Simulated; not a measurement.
# Monolayer C with one P in place of C in a 3 × 3 cell: what a tunnelling microscope would see

Aim: relax monolayer C with one P in place of C in a 3 × 3 cell, then simulate its STM images at several biases.

Method: DFT PBE+D3(BJ), scalar-relativistic, plane waves, PAW.

## 1. The starting structure

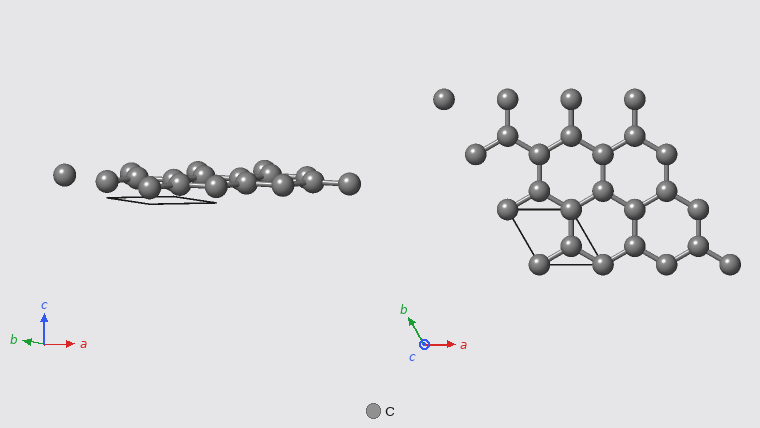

Start, viewed from the side (left, normal up) and from above (right); carbon grey; 3×3 surface cells (two deep in side views), with atoms on the cell's edges repeated; the outline under the slab is one cell, and the vacuum is left out.

As a file:

```
C
1.0
     2.46000    0.00000    0.00000
    -1.23000    2.13042    0.00000
     0.00000    0.00000   20.01783
C
2
Direct
  0.00000 0.00000 0.49955
  0.66667 0.33333 0.50045
```

Free-standing sheet.

## 2. Relaxing the sheet and its cell in the plane

The input, input.yaml:

```yaml
crystal:
  lattice:
    - [2.45999892, 0.0, 0.0]
    - [-1.22999946, 2.13042156, 0.0]
    - [0.0, 0.0, 20.0178333307]
  atoms:
    - { symbol: C, position: [0.0, 0.0, 0.4995545639] }
    - { symbol: C, position: [0.66666667, 0.33333333, 0.5004454361] }
basis:
  ecutwfc: 600.0
  fft_grid_basis: typed
kpoints:
  mp_grid: { grid: [15, 15, 1] }
hamiltonian:
  xc: pbe
  dispersion: d3bj
scf:
  occupations: { method: gaussian, width: 0.05 }
output:
  forces: true
  eigenvalues: true
  stress: true
efield:
  axis: 3
  dipole_correction: true
  ramp_width: 0.04
relax:
  adjacent_minimum: "off"
  f_tol: 0.02
  max_steps: 60
  cell: { fix: [c, alpha, beta], stress_tol: 0.05 }
```

The run is started by

```bash
$ dft run input.yaml --threads 2 --pin off --max-ram 4423MiB --backend cpu --events-out ev --progress --plain --runs-dir out
```

What it wrote:

```text
Warning: RAYON_NUM_THREADS=2 ignored (pool sized by the plan → 2); use --threads N
Engine: dft, x86_64-unknown-linux-gnu
Pseudopotentials: kind: paw
Pseudopotential: C, paw, valence charge 4, recommended cutoff 420 eV (normal), C.paw
Functional definition: PBE
  parameter kappa = 0.804
  parameter beta = 0.06672455060314922
  exchange = pbe_x(kappa = kappa, mu = beta*pi^2/3)
  correlation = pbe_c(beta = beta)
Crystal: 2 atoms, lattice volume = 104.910 Å³
Basis set: ecut = 600 eV, 3463 PW (Γ), exchange–correlation on 40×40×320 points (8 copies of the dense FFT grid, shifted against one another)
Bands: 8, of which v1, the nominal top of the filled ones, is band 4 counted from 1 (3 counted from 0)
Symmetry: 6 space group operations
k-points: 27 of 225 (time reversal used)
Non-local potential: C, projectors of the file, l = 0: 2, l = 1: 2, l = 2: 1
PAW form: soft (Blöchl's): semilocal exchange-correlation on the pseudo side does not see the compensation charge
PAW one-centre angular grid: C, 110 points (default); XC on 64 Gauss nodes
Initial density: superposition of atomic densities (neutral atoms: chi_scale 0, normalization atom), corrected by the library's trained network
Initial wavefunctions: pseudopotential atomic-orbital guess
Functional: x = pbe(κ = 0.804, μ = 0.2195149727645171), c = pbe(β = 0.06672455060314922)
SCF iter   1: F=—  HF=-502.062202 eV  |F-HF|=—  |Δ(HF+E_count)|=         —  Δρ=1.73e-3  dr2=2.72e-3  ethr=1.77e-3  p=0.000 e·Å  D=3.01e-14 V/Å  ΔV_dip=-0.00 eV  dr2_dipole=4.54e-10  V_vac-E_F(+/−)=4.33/4.33 eV  ⟨swp⟩=5.8  Hψ=1680  notcnv=0
efield: sawtooth ramp at fractional position 0.9800 (placed from the atoms, in the widest stretch of the axis that holds none; the zero of the levels goes with the place), width 0.0400; the density the first Hamiltonian is built on has a dipole p = 0.000 e·Å; the dipole correction subtracts the counter field D = 3.01e-14 V/Å, which shifts the + side's vacuum level by -0.00 eV against the − side's; the planar-averaged density in the ramp window peaks in size at 3.2e-6 e/Å³
preconditioner: auto → LDOS  [metal: Δε(μ)=0.000 eV  Ē_g=16.265 eV  σ=0.050 eV  W_gap=0.00  n_scr=10 (ndim 8)  ℏωp=10.3 eV  f_vac=0.785  D(μ)=0.40/eV (n_scr^D=4)  β→1.0]
SCF iter   2: F=—  HF=-502.062119 eV  |F-HF|=—  |Δ(HF+E_count)|=   8.31e-5  Δρ=3.51e-4  dr2=6.99e-5  ethr=3.41e-5  p=0.000 e·Å  D=1.62e-4 V/Å  ΔV_dip=-0.00 eV  dr2_dipole=1.09e-7  V_vac-E_F(+/−)=4.22/4.22 eV  ⟨swp⟩=3.4  Hψ=738  notcnv=0
SCF iter   3: F=—  HF=-502.062207 eV  |F-HF|=—  |Δ(HF+E_count)|=   8.82e-5  Δρ=4.69e-5  dr2=2.97e-6  ethr=8.73e-7  p=-0.000 e·Å  D=-5.46e-5 V/Å  ΔV_dip=0.00 eV  dr2_dipole=2.06e-8  V_vac-E_F(+/−)=4.23/4.23 eV  ⟨swp⟩=2.0  Hψ=431  notcnv=0
SCF iter   4: F=—  HF=-502.062210 eV  |F-HF|=—  |Δ(HF+E_count)|=   2.56e-6  Δρ=1.10e-5  dr2=2.40e-7  ethr=3.72e-8  p=0.000 e·Å  D=5.11e-5 V/Å  ΔV_dip=-0.00 eV  dr2_dipole=1.60e-8  V_vac-E_F(+/−)=4.22/4.23 eV  ⟨swp⟩=2.4  Hψ=398  notcnv=0
iter 5 did not close the SCF: its close was put off for the readings that it lacked (scf_convergence_deferred on its scf_iter line)
SCF iter   5: F=-502.062210 eV  HF=-502.062210 eV  |F-HF|=4.87e-8  |Δ(HF+E_count)|=   3.75e-7  Δρ=3.95e-6  dr2=2.05e-8  ethr=3.00e-9  p=-0.000 e·Å  D=-1.38e-5 V/Å  ΔV_dip=0.00 eV  dr2_dipole=1.34e-9  V_vac-E_F(+/−)=4.22/4.22 eV  ⟨swp⟩=2.6  Hψ=373  notcnv=0
iter 6 did not close the SCF: its close was put off until two iterations running show no level that it waits for move by more than its bar (scf_convergence_deferred on its scf_iter line)
SCF iter   6: F=-502.062210 eV  HF=-502.062210 eV  |F-HF|=7.48e-9  |Δ(HF+E_count)|=   5.24e-8  Δρ=7.67e-7  dr2=4.98e-10  ethr=2.56e-10  p=-0.000 e·Å  D=-1.55e-6 V/Å  ΔV_dip=0.00 eV  dr2_dipole=1.93e-11  V_vac-E_F(+/−)=4.22/4.22 eV  ⟨swp⟩=5.6  Hψ=1282  notcnv=0
iter 7 did not close the SCF: its close was put off until two iterations running show no level that it waits for move by more than its bar (scf_convergence_deferred on its scf_iter line)
SCF iter   7: F=-502.062210 eV  HF=-502.062210 eV  |F-HF|=7.23e-10  |Δ(HF+E_count)|=   6.96e-9  Δρ=1.32e-7  dr2=1.80e-11  ethr=6.23e-12  p=-0.000 e·Å  D=-2.14e-7 V/Å  ΔV_dip=0.00 eV  dr2_dipole=4.30e-13  V_vac-E_F(+/−)=4.22/4.22 eV  ⟨swp⟩=3.0  Hψ=1022  notcnv=0
SCF iter   8: F=-502.062210 eV  HF=-502.062210 eV  |F-HF|=1.29e-10  |Δ(HF+E_count)|=  6.02e-10  Δρ=2.10e-8  dr2=3.77e-13  ethr=1.00e-12  p=0.000 e·Å  D=7.37e-9 V/Å  ΔV_dip=-0.00 eV  dr2_dipole=1.07e-15  V_vac-E_F(+/−)=4.22/4.22 eV  ⟨swp⟩=2.3  Hψ=842  notcnv=0
SCF 1 converged in 8 iterations: F = -502.062210 eV  dr2 = 3.77e-13
relax step   1: F+E_penalty+E_count = -502.06221045 eV  Δ(F+E_penalty+E_count) = +0.000e0 eV  max|allowed force component| = 2.995e-1 eV/Å  Δτ_max = 0.0000 Å  P = +0.335 GPa  Ω = 104.910 Å³  fix = [c, alpha, beta]  reactions: c -0.007 GPa  (8 SCF iters, dr2 threshold 1.00e-7 eV, accepted)
Crystal: 2 atoms, lattice volume = 105.259 Å³
Initial density: handed on by an earlier stage of this run
Initial wavefunctions: those handed on with the density
iter 1 solved again at ethr=1.19e-5 eV; its pass at ethr=3.10e-3 eV (dr2=9.49e-4 eV) is discarded
SCF iter   1: F=—  HF=-502.065508 eV  |F-HF|=—  |Δ(HF+E_count)|=         —  Δρ=1.23e-3  dr2=6.18e-4  ethr=1.19e-5  p=0.000 e·Å  D=7.38e-9 V/Å  ΔV_dip=-0.00 eV  dr2_dipole=1.51e-15  V_vac-E_F(+/−)=4.20/4.20 eV  ⟨swp⟩=2.4  Hψ=1857  notcnv=0
efield: sawtooth ramp at fractional position 0.9800 (handed on by an earlier solve), width 0.0400; the density the first Hamiltonian is built on has a dipole p = 0.000 e·Å; the dipole correction subtracts the counter field D = 7.38e-9 V/Å, which shifts the + side's vacuum level by -0.00 eV against the − side's; the planar-averaged density in the ramp window peaks in size at 3.5e-8 e/Å³
preconditioner: auto → LDOS  [metal: Δε(μ)=0.000 eV  Ē_g=16.177 eV  σ=0.050 eV  W_gap=0.00  n_scr=10 (ndim 8)  ℏωp=10.2 eV  f_vac=0.796  D(μ)=0.40/eV (n_scr^D=4)  β→1.0]
SCF iter   2: F=—  HF=-502.065371 eV  |F-HF|=—  |Δ(HF+E_count)|=   1.36e-4  Δρ=2.72e-4  dr2=4.18e-5  ethr=7.72e-6  p=0.000 e·Å  D=1.04e-5 V/Å  ΔV_dip=-0.00 eV  dr2_dipole=7.19e-10  V_vac-E_F(+/−)=4.24/4.24 eV  ⟨swp⟩=2.5  Hψ=420  notcnv=0
SCF iter   3: F=—  HF=-502.065363 eV  |F-HF|=—  |Δ(HF+E_count)|=   8.00e-6  Δρ=2.60e-5  dr2=3.71e-7  ethr=5.23e-7  p=-0.000 e·Å  D=-2.26e-6 V/Å  ΔV_dip=0.00 eV  dr2_dipole=3.32e-11  V_vac-E_F(+/−)=4.24/4.24 eV  ⟨swp⟩=2.7  Hψ=425  notcnv=0
iter 4 did not close the SCF: its close was put off until two iterations running show no level that it waits for move by more than its bar (scf_convergence_deferred on its scf_iter line)
SCF iter   4: F=-502.065365 eV  HF=-502.065365 eV  |F-HF|=8.78e-8  |Δ(HF+E_count)|=   1.64e-6  Δρ=2.95e-6  dr2=7.36e-9  ethr=2.50e-9  p=0.000 e·Å  D=3.09e-6 V/Å  ΔV_dip=-0.00 eV  dr2_dipole=6.07e-11  V_vac-E_F(+/−)=4.24/4.24 eV  ⟨swp⟩=8.9  Hψ=1387  notcnv=0
iter 5 did not close the SCF: its close was put off until two iterations running show no level that it waits for move by more than its bar (scf_convergence_deferred on its scf_iter line)
SCF iter   5: F=-502.065365 eV  HF=-502.065365 eV  |F-HF|=7.63e-9  |Δ(HF+E_count)|=   8.13e-8  Δρ=1.16e-6  dr2=1.57e-9  ethr=9.20e-11  p=-0.000 e·Å  D=-2.81e-6 V/Å  ΔV_dip=0.00 eV  dr2_dipole=5.15e-11  V_vac-E_F(+/−)=4.24/4.24 eV  ⟨swp⟩=4.0  Hψ=1166  notcnv=0
iter 6 did not close the SCF: its close was put off until two iterations running show no level that it waits for move by more than its bar (scf_convergence_deferred on its scf_iter line)
SCF iter   6: F=-502.065365 eV  HF=-502.065365 eV  |F-HF|=1.19e-9  |Δ(HF+E_count)|=   7.33e-9  Δρ=1.16e-7  dr2=8.06e-12  ethr=1.96e-11  p=0.000 e·Å  D=8.63e-8 V/Å  ΔV_dip=-0.00 eV  dr2_dipole=2.46e-14  V_vac-E_F(+/−)=4.24/4.24 eV  ⟨swp⟩=3.6  Hψ=1065  notcnv=0
SCF iter   7: F=-502.065365 eV  HF=-502.065365 eV  |F-HF|=5.63e-11  |Δ(HF+E_count)|=   1.14e-9  Δρ=2.30e-8  dr2=4.93e-13  ethr=1.00e-12  p=0.000 e·Å  D=4.36e-8 V/Å  ΔV_dip=-0.00 eV  dr2_dipole=1.20e-14  V_vac-E_F(+/−)=4.24/4.24 eV  ⟨swp⟩=2.2  Hψ=825  notcnv=0
SCF 2 converged in 7 iterations: F = -502.065365 eV  dr2 = 4.93e-13
relax step   2: F+E_penalty+E_count = -502.06536515 eV  Δ(F+E_penalty+E_count) = -3.155e-3 eV  max|allowed force component| = 8.361e-2 eV/Å  Δτ_max = 0.0114 Å  P = +0.097 GPa  Ω = 105.259 Å³  energy of the carried Pulay correction = -1.497e-5 eV  fix = [c, alpha, beta]  reactions: c +0.001 GPa  (7 SCF iters, dr2 threshold 2.00e-7 eV, accepted)
Crystal: 2 atoms, lattice volume = 105.397 Å³
iter 1 solved again at ethr=8.76e-7 eV; its pass at ethr=3.10e-3 eV (dr2=7.01e-5 eV) is discarded
SCF iter   1: F=—  HF=-502.065660 eV  |F-HF|=—  |Δ(HF+E_count)|=         —  Δρ=3.06e-4  dr2=5.47e-5  ethr=8.76e-7  p=0.000 e·Å  D=4.36e-8 V/Å  ΔV_dip=-0.00 eV  dr2_dipole=8.31e-15  V_vac-E_F(+/−)=4.23/4.23 eV  ⟨swp⟩=2.3  Hψ=1679  notcnv=0
efield: sawtooth ramp at fractional position 0.9800 (handed on by an earlier solve), width 0.0400; the density the first Hamiltonian is built on has a dipole p = 0.000 e·Å; the dipole correction subtracts the counter field D = 4.36e-8 V/Å, which shifts the + side's vacuum level by -0.00 eV against the − side's; the planar-averaged density in the ramp window peaks in size at 3.4e-8 e/Å³
preconditioner: auto → LDOS  [metal: Δε(μ)=0.000 eV  Ē_g=16.185 eV  σ=0.050 eV  W_gap=0.00  n_scr=10 (ndim 8)  ℏωp=10.2 eV  f_vac=0.796  D(μ)=0.40/eV (n_scr^D=4)  β→1.0]
SCF iter   2: F=—  HF=-502.065626 eV  |F-HF|=—  |Δ(HF+E_count)|=   3.38e-5  Δρ=7.47e-5  dr2=3.07e-6  ethr=6.84e-7  p=0.000 e·Å  D=6.37e-7 V/Å  ΔV_dip=-0.00 eV  dr2_dipole=1.32e-12  V_vac-E_F(+/−)=4.24/4.24 eV  ⟨swp⟩=2.1  Hψ=412  notcnv=0
iter 3 did not close the SCF: its close was put off until two iterations running show no level that it waits for move by more than its bar (scf_convergence_deferred on its scf_iter line)
SCF iter   3: F=-502.065632 eV  HF=-502.065631 eV  |F-HF|=3.62e-7  |Δ(HF+E_count)|=   4.72e-6  Δρ=7.62e-6  dr2=4.46e-8  ethr=2.50e-9  p=-0.000 e·Å  D=-2.68e-7 V/Å  ΔV_dip=0.00 eV  dr2_dipole=3.94e-13  V_vac-E_F(+/−)=4.24/4.24 eV  ⟨swp⟩=9.7  Hψ=1459  notcnv=0
iter 4 did not close the SCF: its close was put off until two iterations running show no level that it waits for move by more than its bar (scf_convergence_deferred on its scf_iter line)
SCF iter   4: F=-502.065632 eV  HF=-502.065632 eV  |F-HF|=1.74e-8  |Δ(HF+E_count)|=   3.52e-7  Δρ=9.35e-7  dr2=7.82e-10  ethr=5.58e-10  p=0.000 e·Å  D=2.16e-7 V/Å  ΔV_dip=-0.00 eV  dr2_dipole=3.07e-13  V_vac-E_F(+/−)=4.24/4.24 eV  ⟨swp⟩=4.9  Hψ=1225  notcnv=0
iter 5 did not close the SCF: its close was put off until two iterations running show no level that it waits for move by more than its bar (scf_convergence_deferred on its scf_iter line)
SCF iter   5: F=-502.065632 eV  HF=-502.065632 eV  |F-HF|=1.43e-9  |Δ(HF+E_count)|=   1.61e-8  Δρ=3.83e-7  dr2=1.32e-10  ethr=9.77e-12  p=-0.000 e·Å  D=-2.27e-7 V/Å  ΔV_dip=0.00 eV  dr2_dipole=3.13e-13  V_vac-E_F(+/−)=4.24/4.24 eV  ⟨swp⟩=3.3  Hψ=1068  notcnv=0
iter 6 did not close the SCF: its close was put off until two iterations running show no level that it waits for move by more than its bar (scf_convergence_deferred on its scf_iter line)
SCF iter   6: F=-502.065632 eV  HF=-502.065632 eV  |F-HF|=2.64e-10  |Δ(HF+E_count)|=   1.24e-9  Δρ=3.26e-8  dr2=5.02e-13  ethr=1.65e-12  p=0.000 e·Å  D=1.97e-10 V/Å  ΔV_dip=-0.00 eV  dr2_dipole=1.55e-17  V_vac-E_F(+/−)=4.24/4.24 eV  ⟨swp⟩=2.2  Hψ=955  notcnv=0
SCF iter   7: F=-502.065632 eV  HF=-502.065632 eV  |F-HF|=1.65e-12  |Δ(HF+E_count)|=  2.62e-10  Δρ=3.22e-9  dr2=9.67e-15  ethr=1.00e-12  p=0.000 e·Å  D=8.40e-9 V/Å  ΔV_dip=-0.00 eV  dr2_dipole=4.15e-16  V_vac-E_F(+/−)=4.24/4.24 eV  ⟨swp⟩=1.7  Hψ=743  notcnv=0
SCF 3 converged in 7 iterations: F = -502.065632 eV  dr2 = 9.67e-15
relax step   3: F+E_penalty+E_count = -502.06563153 eV  Δ(F+E_penalty+E_count) = -2.664e-4 eV  max|allowed force component| = 1.803e-4 eV/Å  Δτ_max = 0.0025 Å  P = +0.004 GPa  Ω = 105.397 Å³  energy of the carried Pulay correction = -2.086e-5 eV  fix = [c, alpha, beta]  reactions: c +0.002 GPa  (7 SCF iters, dr2 threshold 2.00e-7 eV, accepted)
Initial wavefunctions: pseudopotential atomic-orbital guess (no wavefunctions were taken with the density)
iter 1 solved again at ethr=2.31e-7 eV; its pass at ethr=3.10e-3 eV (dr2=1.85e-5 eV) is discarded
SCF iter   1: F=—  HF=-502.065661 eV  |F-HF|=—  |Δ(HF+E_count)|=         —  Δρ=3.75e-6  dr2=1.12e-9  ethr=2.31e-7  p=0.000 e·Å  D=8.40e-9 V/Å  ΔV_dip=-0.00 eV  dr2_dipole=8.28e-15  V_vac-E_F(+/−)=4.24/4.24 eV  ⟨swp⟩=3.3  Hψ=2410  notcnv=0
efield: sawtooth ramp at fractional position 0.9800 (handed on by an earlier solve), width 0.0400; the density the first Hamiltonian is built on has a dipole p = 0.000 e·Å; the dipole correction subtracts the counter field D = 8.40e-9 V/Å, which shifts the + side's vacuum level by -0.00 eV against the − side's; the planar-averaged density in the ramp window peaks in size at 3.4e-8 e/Å³
eigensolver tolerance schedule: the retry pair's looser diagonalisation over-reported the residual by 16515.00 of it (diagonalisation noise at an unbounded share of the residual, at the tolerance the schedule requests for it); recorded, not acted on — ethr = c·dr2/N_el stays at c = 1.0e-1
preconditioner: auto → LDOS  [metal: Δε(μ)=0.000 eV  Ē_g=16.181 eV  σ=0.050 eV  W_gap=0.00  n_scr=10 (ndim 8)  ℏωp=10.2 eV  f_vac=0.796  D(μ)=0.40/eV (n_scr^D=4)  β→1.0]
SCF iter   2: F=—  HF=-502.065654 eV  |F-HF|=—  |Δ(HF+E_count)|=   6.58e-6  Δρ=5.09e-7  dr2=9.47e-11  ethr=1.40e-11  p=-0.000 e·Å  D=-6.29e-8 V/Å  ΔV_dip=0.00 eV  dr2_dipole=9.12e-15  V_vac-E_F(+/−)=4.24/4.24 eV  ⟨swp⟩=3.7  Hψ=453  notcnv=0
iter 3 met the thresholds in force, and the SCF goes on: an eigenvalue changes by 1.47 meV, over its tolerance of 1.00 meV (output.eigenvalues, Limitations)
SCF iter   3: F=-502.065654 eV  HF=-502.065654 eV  |F-HF|=1.14e-9  |Δ(HF+E_count)|=  5.72e-10  Δρ=1.00e-7  dr2=4.26e-12  ethr=1.00e-12  p=0.000 e·Å  D=4.96e-9 V/Å  ΔV_dip=-0.00 eV  dr2_dipole=5.26e-16  V_vac-E_F(+/−)=4.24/4.24 eV  ⟨swp⟩=10.6  Hψ=1514  notcnv=0
iter 4 met the thresholds in force, and the SCF goes on: an eigenvalue changes by 2.72 meV, over its tolerance of 1.00 meV (output.eigenvalues, Limitations)
SCF iter   4: F=-502.065654 eV  HF=-502.065654 eV  |F-HF|=1.40e-10  |Δ(HF+E_count)|=   1.00e-9  Δρ=3.75e-8  dr2=1.18e-12  ethr=1.00e-12  p=-0.000 e·Å  D=-8.45e-9 V/Å  ΔV_dip=0.00 eV  dr2_dipole=3.87e-16  V_vac-E_F(+/−)=4.24/4.24 eV  ⟨swp⟩=6.3  Hψ=1217  notcnv=0
Mixer restart at iter 4: flushing history
SCF iter   5: F=-502.065654 eV  HF=-502.065654 eV  |F-HF|=4.83e-12  |Δ(HF+E_count)|=  1.41e-10  Δρ=8.33e-8  dr2=6.31e-12  ethr=1.00e-12  p=0.000 e·Å  D=2.80e-8 V/Å  ΔV_dip=-0.00 eV  dr2_dipole=2.46e-15  V_vac-E_F(+/−)=4.24/4.24 eV  ⟨swp⟩=5.5  Hψ=1090  notcnv=0
SCF 4 converged in 5 iterations: F = -502.065654 eV  dr2 = 6.31e-12
relax step   4: F+E_penalty+E_count = -502.06565442 eV  Δ(F+E_penalty+E_count) = -2.289e-5 eV  max|allowed force component| = 1.803e-4 eV/Å  Δτ_max = 0.0000 Å  P = +0.003 GPa  Ω = 105.397 Å³  fix = [c, alpha, beta]  reactions: c -0.001 GPa  stress off target by 5.51e-3 GPa on what of the cell is left free  SCF on the basis re-selected at this cell (its energy is not comparable with the rows above)  (5 SCF iters)
basis re-selected at this cell: Δ(F+E_penalty+E_count) = -2.289e-5 eV, ΔP = -0.000 GPa vs the last step (what re-selecting the basis moved, of the pressure what is left beyond the Pulay correction that the steps carried, after the strain that the cell walked since its last selection, with what the two solves' SCF thresholds leave and, on support functions, any second-order correction that the steps lacked; it is no measure of the basis error at this ecutwfc). This SCF's stress stands 5.51e-3 GPa from its target on what of the cell is left free (relax.cell.stress_tol is 5.00e-2 GPa) and its largest allowed force component is 1.80e-4 eV/Å (relax.f_tol is 2.00e-2 eV/Å): within both
SCF converged after 5 iterations
an eigenvalue changed by more than its tolerance at an iteration that met the thresholds in force, so the SCF went on 2 times, its first undamped step at iteration 4: the last check found none over its tolerance
Free energy (F): -502.065654 eV
Harris-Foulkes:  -502.065654 eV  (|F-HF|=4.83e-12)
Internal energy: -502.065153 eV  (E = F + TS)
E sigma→0 (E₀):  -502.065404 eV
Entropy (-TS):   -0.000502 eV (-0.251 meV/atom)
Fermi energy:    -2.357093 eV
Dipole field:    D = -0.000000 V/Å  (p = -0.000000 e·Å, saw-weighted, corrected)
Work function:   Φ+ = 4.2436 eV   Φ− = 4.2436 eV
Levels:          The Fermi level and band energies are counted from a zero that moves with the ramp; work functions are not
--- Per-component energies (eV) ---
  E_band       = -92.059269
  E_kinetic    = 181.612395
  E_local      = -3284.667145  (includes V_loc(G=0)·N_el)
  E_nonlocal   = 54.661001
  E_hartree    = 1544.346274
  E_xc         = -95.913461
  E_vxc        = -118.731595  (∫ρ·V_xc dr)
  E_paw        = -198.705542  (= ΣΔE_a)
  E_vpaw       = -13.626473  (= ΣTr[D̂ρ^β])
  E_aug_tail   = 0.000003  (compensation charges beyond the density's cutoff)
  E_efield     = 0.000000  (sawtooth field / dipole correction)
  E_vefield    = 0.000000  (∫n·V_field dr)
  E_ewald      = 1296.778560
  E_disp       = -0.177238  (pairwise vdW)
  E_smearing   = -0.000502  (= −TS)
  E_closure    = -0.000000  (closes the sum)
  Σ components = -502.065654   (vs F -502.065654, Δ=0.00e0)
--- Forces (eV/Å), atoms counted from 1 ---
  atom   1  C      0.00000000     0.00000000     0.00018041
  atom   2  C      0.00000000    -0.00000000    -0.00018009
  max |Σ_I F_I| component: 3.19e-7 eV/Å
--- Stress (GPa, compression-positive) ---
        0.005513      -0.000000      -0.000000
       -0.000000       0.005513      -0.000000
       -0.000000      -0.000000      -0.000705
  P = ⅓ Tr σ = 0.0034 GPa (0.034 kbar)
--- Band table (eV; the first three rows and the last of 27) ---
  k-point 0: bands = ["-21.8815", "-9.9802", "-5.4058", "-5.4058", "0.9030", "1.7000", "2.0781", "2.9814"]
  k-point 1: bands = ["-21.7766", "-9.8545", "-5.8301", "-5.6280", "1.0455", "1.8444", "2.2242", "3.1263"]
  k-point 2: bands = ["-21.4625", "-9.4798", "-6.9577", "-6.1916", "1.4731", "2.2772", "2.6627", "3.5605"]
  k-point 26: bands = ["-14.9626", "-14.9626", "-12.9283", "-2.3571", "-2.3571", "8.2575", "10.5168", "10.5168"]
--- Relaxed structure (3 steps of the walk, 3 accepted, 1 SCFs on fresh bases) ---
  F+E_penalty+E_count = -502.06565442 eV   max|allowed force component| = 1.803e-4 eV/Å   (the final SCF, on the basis selected at the relaxed cell)
  cell:  # Å, volume = 105.3966 Å³
    - [2.4656957279922938, 0.0, 3.83071776500734e-82]
    - [-1.2328478639961469, 2.1353551384440914, 6.599268661218986e-82]
    - [3.1171830644915687e-81, 8.000500855011125e-81, 20.0178333307]
  atoms:
    - { symbol: C, position: [-8.983741047774353e-18, -1.8503717008154225e-17, 0.4999997321013897] }
    - { symbol: C, position: [0.6666666666666667, 0.33333333333333337, 0.5000002678986103] }
```

Run time: 3.9 s. Hardware: 2 threads of AMD EPYC 9R45 (Zen 5), shared host; peak memory 0.46 GiB.

Relaxation path:

```csv
step,energy from step 1 (eV/cell),largest force component (eV/Å)
1,0.0000,0.2995
2,-0.0032,0.0836
3,-0.0034,0.0002
4,-0.0034,0.0002
```

Step 1 is the start. Step 4 repeats the geometry before it on a plane-wave basis chosen anew for that cell, so its energy need not be comparable with the rows above.

|  | before | after | change |
| --- | --- | --- | --- |
| a (Å) | 2.460 | 2.466 | +0.2 % |
| b (Å) | 2.460 | 2.466 | +0.2 % |
| γ (°) | 120.00 | 120.00 | +0.0 % |
| thickness between outer atoms (Å) | 0.018 | 0.000 | -99.9 % |

The cell repeats along c, and a dipole correction in the vacuum removes the field between the copies.

From the log: work function 4.24 eV.

## 3. The cell for the images

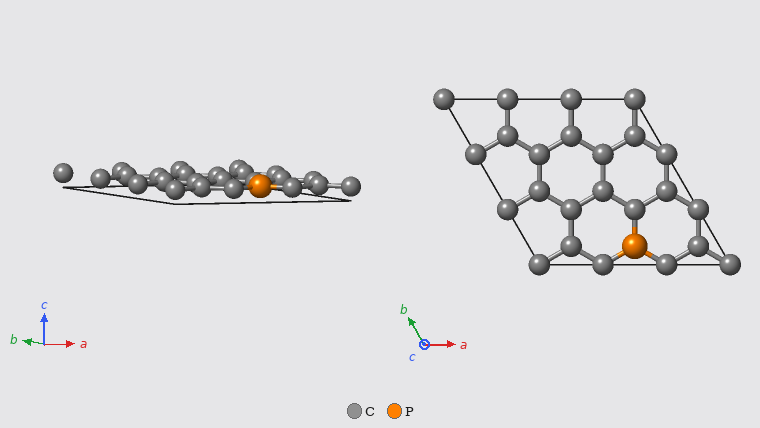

P in place of C before relaxation, seen from the side (left, normal up) and from above (right); carbon grey, phosphorus orange. 1×1 surface cells are drawn, with atoms on the cell's edges repeated; the outline under the slab is one cell, and the vacuum is left out.

(Continued in part 2 of 3.)
